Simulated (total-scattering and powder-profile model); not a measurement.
# Ripples and resolution in the pair distribution function of Ag₅Pb₂O₆

Ag₅Pb₂O₆ in the trigonal space group P3̄1m; a = 5.941 Å and c = 6.435 Å. G(r) was computed from the structure for X-rays, with the data cut at Q = 12 and 27 Å⁻¹.

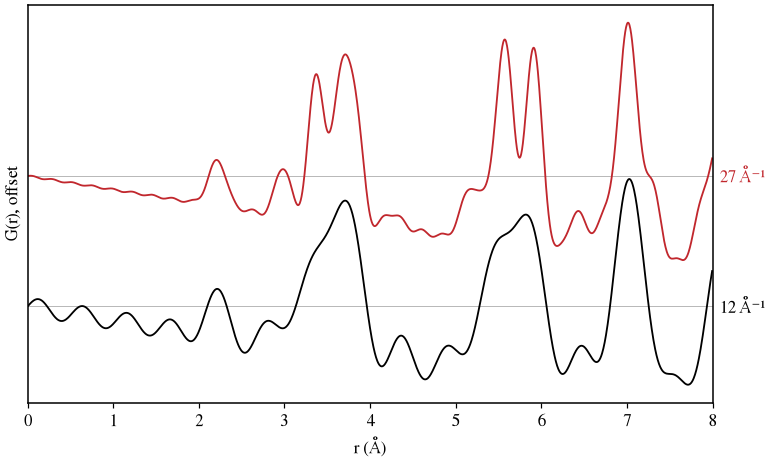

Two distances can be told apart only if they differ by about π/Q_max, which is 0.26 Å at 12 Å⁻¹ and 0.12 Å at 27 Å⁻¹. Thermal motion sets another limit: the pairs at the first distance alone give a peak about 0.21 Å wide, however far the data go. The cut also leaves ripples around every peak, with a period of about 2π/Q_max, 0.52 Å in the lowest curve. They are no distances, though they look like small peaks.
